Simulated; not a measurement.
# Sc_Sr (−1) in a 54-atom cell of SrO (Fm-3m)

Wanted: the geometry of Sc_Sr at charge −1 in SrO (Fm-3m), and the states that it brings. We take a cell of 54 host atoms with 1 Sr taken out and 1 Sc put in.

Main program and level: unnamed code; plane-wave PAW DFT, r2SCAN; relaxation and single points of a defect supercell at fixed charge in a uniform background.

## 1. The structure

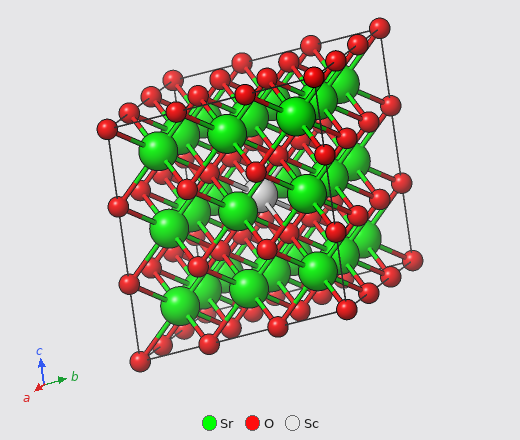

The cell as given, slightly off an axis (strontium green, oxygen red, scandium white). Bonds to atoms that aren't drawn are left out. Some periodic images of atoms are drawn too.

The cell holds 54 atoms: 26 Sr, 27 O and 1 Sc. Its edges and angles: a = 10.947 Å, b = 10.947 Å, c = 10.947 Å, α = 60.0°, β = 60.0°, γ = 60.0°. It derives from SrO (space group Fm-3m). Nearest the centre at fractional (0.500, 0.500, 0.500): Sc27 at 0.00 Å, O30 at 2.58 Å, O36 at 2.58 Å, O52 at 2.58 Å, O48 at 2.58 Å, O46 at 2.58 Å, O34 at 2.58 Å, Sr11 at 3.65 Å. The cell carries charge −1.

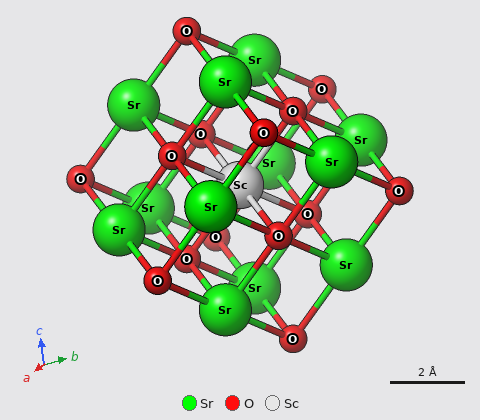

The atoms within 5 Å of the centre.

The host's dielectric constants go in as inputs: 3.86 for the electrons alone, 21.43 with the ions, computed on the host (DFPT, PBEsol, on the r2SCAN cell), and a cell off the functional's own equilibrium shifts the ionic part.

The cell's shortest repeat is 10.9 Å.

The total moment is held at 2 μB.

## 2. Relaxation, r2SCAN

Random displacements of about 0.05 Å break the site symmetry at the start, so that the relaxation can reach a distorted minimum if there is one. Forces are taken at one point at (¼, ¼, ¼). The cell holds 1 electron more than the neutral one, with a uniform background that keeps it neutral on the whole. The moment is locked at 2 μB to get this spin state; other moments, where tried, are runs of their own.

qm1_M2.relax/input.yaml reads:

```yaml
crystal:
  lattice:
    - [0.0, 7.74040792, 7.74040792]
    - [7.74040792, 0.0, 7.74040792]
    - [7.74040792, 7.74040792, 0.0]
  atoms:
    - { symbol: Sr, position: [0.16666667, 0.16666667, 0.16666667] }
    - { symbol: O, position: [0.0, 0.0, 0.0] }
    - { symbol: Sr, position: [0.16666667, 0.16666667, 0.5] }
    - { symbol: O, position: [0.0, 0.0, 0.33333333] }
    - { symbol: Sr, position: [0.16666667, 0.16666667, 0.83333333] }
    - { symbol: O, position: [0.0, 0.0, 0.66666667] }
    - { symbol: Sr, position: [0.16666667, 0.5, 0.16666667] }
    - { symbol: O, position: [0.0, 0.33333333, 0.0] }
    - { symbol: Sr, position: [0.16666667, 0.5, 0.5] }
    - { symbol: O, position: [0.0, 0.33333333, 0.33333333] }
    - { symbol: Sr, position: [0.16666667, 0.5, 0.83333333] }
    - { symbol: O, position: [0.0, 0.33333333, 0.66666667] }
    - { symbol: Sr, position: [0.16666667, 0.83333333, 0.16666667] }
    - { symbol: O, position: [0.0, 0.66666667, 0.0] }
    - { symbol: Sr, position: [0.16666667, 0.83333333, 0.5] }
    - { symbol: O, position: [0.0, 0.66666667, 0.33333333] }
    - { symbol: Sr, position: [0.16666667, 0.83333333, 0.83333333] }
    - { symbol: O, position: [0.0, 0.66666667, 0.66666667] }
    - { symbol: Sr, position: [0.5, 0.16666667, 0.16666667] }
    - { symbol: O, position: [0.33333333, 0.0, 0.0] }
    - { symbol: Sr, position: [0.5, 0.16666667, 0.5] }
    - { symbol: O, position: [0.33333333, 0.0, 0.33333333] }
    - { symbol: Sr, position: [0.5, 0.16666667, 0.83333333] }
    - { symbol: O, position: [0.33333333, 0.0, 0.66666667] }
    - { symbol: Sr, position: [0.5, 0.5, 0.16666667] }
    - { symbol: O, position: [0.33333333, 0.33333333, 0.0] }
    - { symbol: Sc, position: [0.5, 0.5, 0.5], spin: 2.0 }
    - { symbol: O, position: [0.33333333, 0.33333333, 0.33333333] }
    - { symbol: Sr, position: [0.5, 0.5, 0.83333333] }
    - { symbol: O, position: [0.33333333, 0.33333333, 0.66666667] }
    - { symbol: Sr, position: [0.5, 0.83333333, 0.16666667] }
    - { symbol: O, position: [0.33333333, 0.66666667, 0.0] }
    - { symbol: Sr, position: [0.5, 0.83333333, 0.5] }
    - { symbol: O, position: [0.33333333, 0.66666667, 0.33333333] }
    - { symbol: Sr, position: [0.5, 0.83333333, 0.83333333] }
    - { symbol: O, position: [0.33333333, 0.66666667, 0.66666667] }
    - { symbol: Sr, position: [0.83333333, 0.16666667, 0.16666667] }
    - { symbol: O, position: [0.66666667, 0.0, 0.0] }
    - { symbol: Sr, position: [0.83333333, 0.16666667, 0.5] }
    - { symbol: O, position: [0.66666667, 0.0, 0.33333333] }
    - { symbol: Sr, position: [0.83333333, 0.16666667, 0.83333333] }
    - { symbol: O, position: [0.66666667, 0.0, 0.66666667] }
    - { symbol: Sr, position: [0.83333333, 0.5, 0.16666667] }
    - { symbol: O, position: [0.66666667, 0.33333333, 0.0] }
    - { symbol: Sr, position: [0.83333333, 0.5, 0.5] }
    - { symbol: O, position: [0.66666667, 0.33333333, 0.33333333] }
    - { symbol: Sr, position: [0.83333333, 0.5, 0.83333333] }
    - { symbol: O, position: [0.66666667, 0.33333333, 0.66666667] }
    - { symbol: Sr, position: [0.83333333, 0.83333333, 0.16666667] }
    - { symbol: O, position: [0.66666667, 0.66666667, 0.0] }
    - { symbol: Sr, position: [0.83333333, 0.83333333, 0.5] }
    - { symbol: O, position: [0.66666667, 0.66666667, 0.33333333] }
    - { symbol: Sr, position: [0.83333333, 0.83333333, 0.83333333] }
    - { symbol: O, position: [0.66666667, 0.66666667, 0.66666667] }
  host:
    repeats: [3, 3, 3]
    atoms:
      - { symbol: Sr, position: [0.5, 0.5, 0.5] }
      - { symbol: O, position: [0.0, 0.0, 0.0] }
total_charge: -1
basis:
  ecutwfc: 500
  xc_grid: 2
hamiltonian:
  xc: r2scan
  pseudopotentials: { kind: paw, paw: { folder: soft_1 } }
kpoints:
  mp_grid: { grid: [1, 1, 1], shift: [0.25, 0.25, 0.25] }
magnetization:
  spin_polarized: true
  initial_magnetization: 2
  spin_locking: { lock_magnetization: hard }
scf:
  occupations: { method: fixed }
  max_iter: 100
output:
  forces: true
  charged_corrections:
    epsilon: 3.86
    static_epsilon: 21.43
    defect_position: [0.5, 0.5, 0.5]
relax:
  f_tol: 0.02
  max_steps: 80
  random_displacement: { amplitude: 0.05, seed: 7681 }
checkpoint:
  write: "../qm1_M2.relax.run"
  compress: false
  write_wavefunctions: true
  write_every: 100000
```

Started as:

```
$ dft run input.yaml --threads 4 --pin off --max-ram 15073MiB --backend cpu --events-out ev --progress --plain --runs-dir out
```

Numbers of over 12 decimals in the logs are rounded to 6 here.

The log of the run:

```text
[... repeated set-up lines and file paths are left out, and long positions are rounded to six places ...]
Warning: This run holds its total moment fixed (magnetization.spin_locking.lock_magnetization: hard) and mixes its density by anderson or broyden (scf.mixing.algorithm, typed or taken by auto). [...]
Engine: dft, x86_64-unknown-linux-gnu
Pseudopotentials: kind: paw
Pseudopotential: Sr, paw, valence charge 10, recommended cutoff 500 eV (meta_gga), soft_1/Sr.paw
Pseudopotential: O, paw, valence charge 6, recommended cutoff 500 eV (meta_gga), soft_1/O.paw
Pseudopotential: Sc, paw, valence charge 11, recommended cutoff 500 eV (meta_gga), soft_1/Sc.paw
Functional definition: r2SCAN
  parameter k0 = 0.174
  parameter k1 = 0.065
  parameter a1 = 4.9479
  exchange = r2scan_x(k0 = k0, k1 = k1, a1 = a1)
  correlation = r2scan_c
Crystal: 54 atoms, lattice volume = 927.516 Å³
Basis set: ecut = 500 eV, 23505 PW (Γ), exchange–correlation on 160×160×160 points (8 copies of the dense FFT grid, shifted against one another)
Bands: 272, of which v1, the nominal top of the filled ones, is band 217 counted from 1 (216 counted from 0)
Symmetry: 1 space group operations
k-points: 1
Non-local potential: Sr, projectors of the file, l = 0: 3, l = 1: 2, l = 2: 2
Non-local potential: O, projectors of the file, l = 0: 2, l = 1: 2, l = 2: 1
Non-local potential: Sc, projectors of the file, l = 0: 3, l = 1: 2, l = 2: 3, l = 3: 1
PAW form: soft (Blöchl's): semilocal exchange-correlation on the pseudo side does not see the compensation charge
PAW frozen core: Sr, regenerated for the run's functional (the file was generated under x = pbe(κ = 0.804, μ = 0.219515), c = pbe(β = 0.066725))
PAW frozen core: O, regenerated for the run's functional (the file was generated under x = pbe(κ = 0.804, μ = 0.219515), c = pbe(β = 0.066725))
PAW frozen core: Sc, regenerated for the run's functional (the file was generated under x = pbe(κ = 0.804, μ = 0.219515), c = pbe(β = 0.066725))
PAW one-centre angular grid: Sr, 302 points (default); XC on 160 Gauss nodes
PAW one-centre angular grid: O, 302 points (default); XC on 160 Gauss nodes
PAW one-centre angular grid: Sc, 590 points (default); XC on 224 Gauss nodes
Initial density: superposition of atomic densities (chi_scale 0.1, normalization cell, long waves kept (reshape's long-wave potential 0.10 eV rms))
Starting moments: Σ|m| = 2 μB on 1 of 54 sites
Initial wavefunctions: pseudopotential atomic-orbital guess
Functional: x = r2scan, c = r2scan; τ floored in thin density (d = 2e-4 eV/Å³)
SCF iter   1: F=—  HF=-110004.347556 eV  |F-HF|=—  |Δ(HF+E_count)|=         —  Δρ=4.39e-2 (↑4.39e-2 ↓4.13e-2)  dr2=5.19e1  dr2_τ=5.37e-1  dr2_m=2.07e0  M=2.000 μB ∫|m|=2.254 μB  β_m=1.20  ethr=3.10e-3  ⟨swp⟩=17.0  Hψ=2937  notcnv=0  defer=103
preconditioner: auto → Resta (q_TF=auto, 2.404 Å⁻¹)  ε∞=3.3  [insulator: Δε(μ)=0.038 eV  Ē_g=15.668 eV  n_scr=228 (ndim 8)  ℏωp=23.6 eV  f_vac=0.000  ε∞_Penn≈3.3]
spin=Collinear: Resta preconditioning applied to the charge; magnetization (m = ρ↑ − ρ↓) channel mixes plain (no charge-response kernel on spin).
SCF iter   2: F=—  HF=-109999.900479 eV  |F-HF|=—  |Δ(HF+E_count)|=    4.45e0  Δρ=1.69e-2 (↑1.69e-2 ↓1.64e-2)  dr2=9.29e0  dr2_τ=2.04e-1  dr2_m=2.51e-1  M=2.000 μB ∫|m|=2.379 μB  β_m=1.20  ethr=3.10e-3  ⟨swp⟩=6.5  Hψ=1160  notcnv=0  defer=104  κ⁻¹=1.0e0(r=1)
SCF iter   3: F=—  HF=-110001.469887 eV  |F-HF|=—  |Δ(HF+E_count)|=    1.57e0  Δρ=1.36e-2 (↑1.36e-2 ↓1.04e-2)  dr2=6.28e0  dr2_τ=5.64e-2  dr2_m=8.90e-2  M=2.000 μB ∫|m|=2.291 μB  β_m=1.20  ethr=2.14e-3  ⟨swp⟩=4.0  Hψ=917  notcnv=0  defer=103  κ⁻¹=8.7e-2(r=2)
SCF iter   4: F=—  HF=-110001.914902 eV  |F-HF|=—  |Δ(HF+E_count)|=   4.45e-1  Δρ=9.02e-3 (↑8.32e-3 ↓9.02e-3)  dr2=2.93e0  dr2_τ=2.49e-2  dr2_m=4.59e-2  M=2.000 μB ∫|m|=2.211 μB  β_m=1.20  ethr=1.45e-3  ⟨swp⟩=5.0  Hψ=1197  notcnv=0  defer=104  κ⁻¹=3.2e-2(r=3)
SCF iter   5: F=—  HF=-110002.838464 eV  |F-HF|=—  |Δ(HF+E_count)|=   9.24e-1  Δρ=8.34e-3 (↑8.34e-3 ↓4.46e-3)  dr2=2.89e0  dr2_τ=2.36e-2  dr2_m=9.08e-2  M=2.000 μB ∫|m|=2.229 μB  β_m=1.20  ethr=6.76e-4  ⟨swp⟩=5.0  Hψ=1059  notcnv=0  defer=103  κ⁻¹=5.7e-3(r=4)
SCF iter   6: F=—  HF=-110002.879163 eV  |F-HF|=—  |Δ(HF+E_count)|=   4.07e-2  Δρ=2.12e-3 (↑2.12e-3 ↓1.93e-3)  dr2=1.24e-1  dr2_τ=1.88e-3  dr2_m=4.07e-3  M=2.000 μB ∫|m|=2.214 μB  β_m=1.20  ethr=6.65e-4  ⟨swp⟩=6.5  Hψ=869  notcnv=0  defer=104  κ⁻¹=1.9e-3(r=5)
SCF iter   7: F=—  HF=-110002.912897 eV  |F-HF|=—  |Δ(HF+E_count)|=   3.37e-2  Δρ=2.12e-3 (↑2.12e-3 ↓1.25e-3)  dr2=1.63e-1  dr2_τ=1.58e-3  dr2_m=7.40e-3  M=2.000 μB ∫|m|=2.234 μB  β_m=1.20  ethr=2.86e-5  ⟨swp⟩=6.5  Hψ=943  notcnv=0  defer=106  κ⁻¹=3.1e-4(r=6)
SCF iter   8: F=—  HF=-110002.919206 eV  |F-HF|=—  |Δ(HF+E_count)|=   6.31e-3  Δρ=1.57e-3 (↑1.57e-3 ↓7.67e-4)  dr2=5.91e-2  dr2_τ=6.46e-4  dr2_m=3.49e-3  M=2.000 μB ∫|m|=2.239 μB  β_m=1.20  ethr=2.86e-5  ⟨swp⟩=8.5  Hψ=982  notcnv=0  defer=106  κ⁻¹=2.1e-4(r=7)
SCF iter   9: F=—  HF=-110002.921853 eV  |F-HF|=—  |Δ(HF+E_count)|=   2.65e-3  Δρ=1.85e-4 (↑1.85e-4 ↓1.82e-4)  dr2=9.00e-4  dr2_τ=1.58e-5  dr2_m=1.57e-5  M=2.000 μB ∫|m|=2.240 μB  β_m=1.20  ethr=1.36e-5  ⟨swp⟩=5.5  Hψ=902  notcnv=0  defer=106  κ⁻¹=2.3e-5(r=8)
SCF iter  10: F=—  HF=-110002.923832 eV  |F-HF|=—  |Δ(HF+E_count)|=   1.98e-3  Δρ=1.38e-4 (↑1.38e-4 ↓1.26e-4)  dr2=3.59e-4  dr2_τ=7.65e-6  dr2_m=5.39e-6  M=2.000 μB ∫|m|=2.237 μB  β_m=1.20  ethr=2.07e-7  ⟨swp⟩=3.0  Hψ=768  notcnv=0  defer=106  κ⁻¹=8.1e-6(r=8)
SCF iter  11: F=—  HF=-110002.924018 eV  |F-HF|=—  |Δ(HF+E_count)|=   1.86e-4  Δρ=1.01e-4 (↑1.01e-4 ↓4.97e-5)  dr2=2.56e-4  dr2_τ=3.08e-6  dr2_m=1.95e-5  M=2.000 μB ∫|m|=2.236 μB  β_m=1.20  ethr=8.26e-8  ⟨swp⟩=3.0  Hψ=890  notcnv=0  defer=106  κ⁻¹=4.5e-6(r=8)
SCF iter  12: F=—  HF=-110002.924033 eV  |F-HF|=—  |Δ(HF+E_count)|=   1.48e-5  Δρ=3.23e-5 (↑3.23e-5 ↓2.16e-5)  dr2=3.22e-5  dr2_τ=3.89e-7  dr2_m=1.61e-6  M=2.000 μB ∫|m|=2.236 μB  β_m=1.20  ethr=5.89e-8  ⟨swp⟩=3.0  Hψ=868  notcnv=0  defer=106  κ⁻¹=1.7e-6(r=8)
SCF iter  13: F=—  HF=-110002.924036 eV  |F-HF|=—  |Δ(HF+E_count)|=   3.40e-6  Δρ=1.82e-5 (↑1.82e-5 ↓1.12e-5)  dr2=1.09e-5  dr2_τ=1.15e-7  dr2_m=4.53e-7  M=2.000 μB ∫|m|=2.236 μB  β_m=1.20  ethr=2.30e-9  ⟨swp⟩=5.5  Hψ=1446  notcnv=0  κ⁻¹=3.8e-7(r=8)
SCF iter  14: F=-110002.924037 eV  HF=-110002.924038 eV  |F-HF|=2.19e-7  |Δ(HF+E_count)|=   1.19e-6  Δρ=6.01e-6 (↑6.01e-6 ↓4.34e-6)  dr2=9.32e-7  dr2_τ=1.10e-8  dr2_m=2.70e-8  M=2.000 μB ∫|m|=2.235 μB  ethr=2.30e-9  ⟨swp⟩=5.5  Hψ=1429  notcnv=0
SCF 1 converged in 14 iterations: F = -110002.924037 eV  dr2 = 9.32e-7
[...]
SCF iter   2: F=—  HF=-110003.859761 eV  |F-HF|=—  |Δ(HF+E_count)|=   1.28e-3  Δρ=8.74e-5 (↑8.63e-5 ↓8.74e-5)  dr2=2.38e-4  dr2_τ=3.45e-6  dr2_m=1.22e-7  M=2.000 μB ∫|m|=2.293 μB  β_m=1.20  ethr=1.65e-7  ⟨swp⟩=2.0  Hψ=1018  notcnv=0  defer=105  κ⁻¹=1.0e0(r=1)
SCF iter   3: F=—  HF=-110003.859730 eV  |F-HF|=—  |Δ(HF+E_count)|=   3.11e-5  Δρ=5.15e-5 (↑5.15e-5 ↓5.14e-5)  dr2=7.64e-5  dr2_τ=9.30e-7  dr2_m=2.43e-8  M=2.000 μB ∫|m|=2.293 μB  β_m=1.20  ethr=5.48e-8  ⟨swp⟩=2.5  Hψ=769  notcnv=0  defer=103  κ⁻¹=2.6e-2(r=2)
SCF iter   4: F=—  HF=-110003.861449 eV  |F-HF|=—  |Δ(HF+E_count)|=   1.72e-3  Δρ=1.65e-5 (↑1.65e-5 ↓1.65e-5)  dr2=7.19e-6  dr2_τ=1.47e-7  dr2_m=8.54e-9  M=2.000 μB ∫|m|=2.293 μB  β_m=1.20  ethr=1.76e-8  ⟨swp⟩=2.0  Hψ=767  notcnv=0  defer=95  κ⁻¹=2.0e-3(r=3)
SCF iter   5: F=—  HF=-110003.861449 eV  |F-HF|=—  |Δ(HF+E_count)|=   9.39e-7  Δρ=8.51e-6 (↑8.50e-6 ↓8.51e-6)  dr2=2.29e-6  dr2_τ=3.11e-8  dr2_m=9.61e-10  M=2.000 μB ∫|m|=2.293 μB  β_m=1.20  ethr=1.66e-9  ⟨swp⟩=3.0  Hψ=773  notcnv=0  defer=95  κ⁻¹=2.2e-4(r=4)
SCF iter   6: F=—  HF=-110003.861450 eV  |F-HF|=—  |Δ(HF+E_count)|=   1.27e-7  Δρ=2.11e-6 (↑2.10e-6 ↓2.11e-6)  dr2=1.76e-7  dr2_τ=3.17e-9  dr2_m=4.23e-9  M=2.000 μB ∫|m|=2.293 μB  β_m=1.20  ethr=5.28e-10  ⟨swp⟩=2.5  Hψ=770  notcnv=0  defer=95  κ⁻¹=5.1e-5(r=5)
SCF iter   7: F=-110003.861450 eV  HF=-110003.861450 eV  |F-HF|=6.08e-9  |Δ(HF+E_count)|=   4.04e-8  Δρ=1.55e-6 (↑1.55e-6 ↓1.54e-6)  dr2=5.15e-8  dr2_τ=1.10e-9  dr2_m=2.50e-10  M=2.000 μB ∫|m|=2.293 μB  ethr=2.30e-11  ⟨swp⟩=4.5  Hψ=1582  notcnv=0
SCF 9 converged in 7 iterations: F = -110003.861450 eV  dr2 = 5.15e-8
relax step   9: F+E_penalty+E_count = -110003.86144965 eV  Δ(F+E_penalty+E_count) = -5.349e-4 eV  max|allowed force component| = 2.635e-3 eV/Å  Δτ_max = 0.0036 Å  (7 SCF iters, accepted)
NSCF: frozen V_eff on 1 k-points
the band table was solved once a step of the walk had ended and its energy, with any forces and stress, was formed, with the checks that follow a solve (2880 applications of the Hamiltonian). They found nothing against the state; [...]
iter 1 solved again at ethr=1.19e-11 eV; its pass at ethr=3.10e-3 eV (dr2=5.17e-8 eV) is discarded
SCF iter   1: F=—  HF=-110003.861450 eV  |F-HF|=—  |Δ(HF+E_count)|=         —  Δρ=1.55e-6 (↑1.55e-6 ↓1.54e-6)  dr2=5.16e-8  dr2_τ=1.10e-9  dr2_m=2.49e-10  M=2.000 μB ∫|m|=2.293 μB  β_m=1.20  ethr=1.19e-11  ⟨swp⟩=1.0  Hψ=1510  notcnv=0
SCF iter   2: F=-110003.861450 eV  HF=-110003.861450 eV  |F-HF|=8.27e-9  |Δ(HF+E_count)|=   6.69e-9  Δρ=1.12e-6 (↑1.12e-6 ↓1.12e-6)  dr2=2.65e-8  dr2_τ=5.51e-10  dr2_m=6.78e-11  M=2.000 μB ∫|m|=2.293 μB  ethr=1.19e-11  ⟨swp⟩=3.0  Hψ=1208  notcnv=0
SCF 10 converged in 2 iterations: F = -110003.861450 eV  dr2 = 2.65e-8
NSCF: frozen V_eff on 1 k-points
the band table was solved once a step of the walk had ended and its energy, with any forces and stress, was formed, with the checks that follow a solve (1926 applications of the Hamiltonian). They found nothing against the state; [...]
SCF converged after 2 iterations
Stability not checked: this state was not tested for a lower state beside it, because the mixer in use, unlike msr1, does not test its closes by its own steps (another_mixer; see scf.mixing.algorithm and scf.lower_state_search)
Magnetization: 2.0000 μB (218.0000 up, 216.0000 down)
Absolute magnetization: 2.2815 μB (∫|ρ↑−ρ↓|, with the PAW one-centre terms)
Spin contamination: 0.0015 ħ² per cell (⟨S²⟩ above its minimum at these occupations)
Per-site moments (μB) at R_I (Å): [(0.012047, 1.062142), (-0.0038048, 1.060841), (0.013319, 1.064259), [... 51 left out ...]
Free energy (F): -110003.861450 eV
Harris-Foulkes:  -110003.861450 eV  (|F-HF|=8.27e-9)
Internal energy: -110003.861450 eV  (E = F + TS)
E sigma→0 (E₀):  -110003.861450 eV
Fermi energy:    11.509952 (↑ 11.509952, ↓ 7.349748) eV
--- Per-component energies (eV) ---
  E_band       = -2054.143860
  E_kinetic    = 10928.221884
  E_local      = -24432.567585  (includes V_loc(G=0)·N_el)
  E_nonlocal   = 7576.920162
  E_hartree    = 6677.319364
  E_xc         = -6349.562108
  E_vxc        = -7397.568496  (∫ρ·V_xc dr)
  E_paw        = -75944.932132  (= ΣΔE_a)
  E_vpaw       = -2509.623964  (= ΣTr[D̂ρ^β])
  E_aug_tail   = 0.007373  (compensation charges beyond the density's cutoff)
  E_vtau       = 425.828485  (kinetic-family band-sum trace: ∫τ·v_τ [+ j·A + Jᵃ·Aᵃ] dr)
  E_ewald      = -28454.370566
  E_core_change = -4.897843  (= ΣΔE_core)
  E_smearing   = -0.000000  (= −TS)
  E_closure    = -0.000000  (closes the sum)
  E_deformation_potential = -18.443174  (in the stress; not in F)
  Σ components = -110003.861450   (vs F -110003.861450, Δ=0.00e0)
--- Forces (eV/Å), atoms counted from 1 ---
  atom   1  Sr     0.00090388     0.00004515    -0.00041053
  atom   2  O      0.00052471     0.00046748     0.00049765
  [... 6 atoms left out ...]
  atom   9  Sr    -0.00071147    -0.00038985    -0.00060639
  [... 1 atom left out ...]
  atom  11  Sr     0.00006169    -0.00028275    -0.00054732
  [... 3 atoms left out ...]
  atom  15  Sr    -0.00098522     0.00023610     0.00031091
  [... 11 atoms left out ...]
  atom  27  Sc     0.00012091     0.00222855    -0.00154432
  [... 2 atoms left out ...]
  atom  30  O      0.00013793    -0.00055769     0.00262661
  [... 3 atoms left out ...]
  atom  34  O     -0.00037670    -0.00085306    -0.00017876
  [... 1 atom left out ...]
  atom  36  O     -0.00019695    -0.00001938     0.00025090
  [... 9 atoms left out ...]
  atom  46  O      0.00076083    -0.00020239    -0.00073330
  [... 1 atom left out ...]
  atom  48  O      0.00080859     0.00100011    -0.00009213
  [... 3 atoms left out ...]
  atom  52  O      0.00071937     0.00069318    -0.00003530
  [... 2 atoms left out ...]
  max |Σ_I F_I| component: 1.13e-2 eV/Å
--- Charged-cell corrections in eV (Makov–Payne, q = -1.000 e, ε = 21.430) ---
  F (periodic)     = -110003.861450  (uncorrected; the corrections below are reported, never added to it)
  E_corr1          = +0.099502  (monopole, q²α_M/2εL)
  F Makov-Payne    = -110003.761948  (F + E_corr1; no measured alignment; for a localised charge, not one spread in a band: unchecked)
  no potential alignment in this run, which stands beside a crystal: run the host's input off dft write-host-input, and read the two finished runs by dft place-levels (neither reads a slab, a wire or a sheet, whose cell leaves a vacuum)
--- Band table (eV) ---
  k-point 0 ↑: bands = ["-41.9145", "-26.0802", "-26.0302", "-26.0294", [... 264 left out ...] "15.2960", "15.4748", "15.4882", "15.4886"]
  k-point 0 ↓: bands = ["-41.7047", "-26.0531", "-26.0033", "-26.0024", [... 264 left out ...] "15.3488", "15.5255", "15.5534", "15.5539"]
--- Relaxed structure (9 steps of the walk, 7 accepted, 0 SCFs on fresh bases) ---
  F+E_penalty+E_count = -110003.86144965 eV   max|allowed force component| = 2.635e-3 eV/Å
  atoms:
    - { symbol: Sr, position: [0.167120, 0.166566, 0.166356] }
    - { symbol: O, position: [0.000281, -0.000245, -0.000383] }
    [... 6 atoms left out ...]
    - { symbol: Sr, position: [0.169656, 0.500315, 0.500161] }
    [... 1 atom left out ...]
    - { symbol: Sr, position: [0.170381, 0.499772, 0.829513] }
    [... 3 atoms left out ...]
    - { symbol: Sr, position: [0.170336, 0.829727, 0.499616] }
    [... 11 atoms left out ...]
    - { symbol: Sc, position: [0.500320, 0.499861, 0.499486] }
    [... 2 atoms left out ...]
    - { symbol: O, position: [0.352080, 0.351555, 0.647367] }
    [... 3 atoms left out ...]
    - { symbol: O, position: [0.352233, 0.647415, 0.351515] }
    [... 1 atom left out ...]
    - { symbol: O, position: [0.352611, 0.647899, 0.647692] }
    [... 9 atoms left out ...]
    - { symbol: O, position: [0.647985, 0.351670, 0.351449] }
    [... 1 atom left out ...]
    - { symbol: O, position: [0.648403, 0.352109, 0.647661] }
    [... 3 atoms left out ...]
    - { symbol: O, position: [0.648377, 0.647865, 0.351918] }
    [... 2 atoms left out ...]
```

Wall time 3.7 min (4 threads of Intel Xeon 6975P-C (Granite Rapids), shared host); peak memory 4 GiB.

[end of part 1 of 2]

[Logs are printed without paths, hosts, clocks, repeated set-up lines and the standing remarks that a program may print on its own settings, such as how far it seeks lower states.]

[Hosts, paths, dates, database ids (printed as entryN), source tags and the programs' standing remarks are cut or masked in the printed files.]

[A defect's name tells the site on which it was built; relaxed atoms can leave that site.]

[For some hosts the program warned that the k-mesh of the response run may be too coarse for force constants and the static dielectric constant; such warnings are not shown here.]
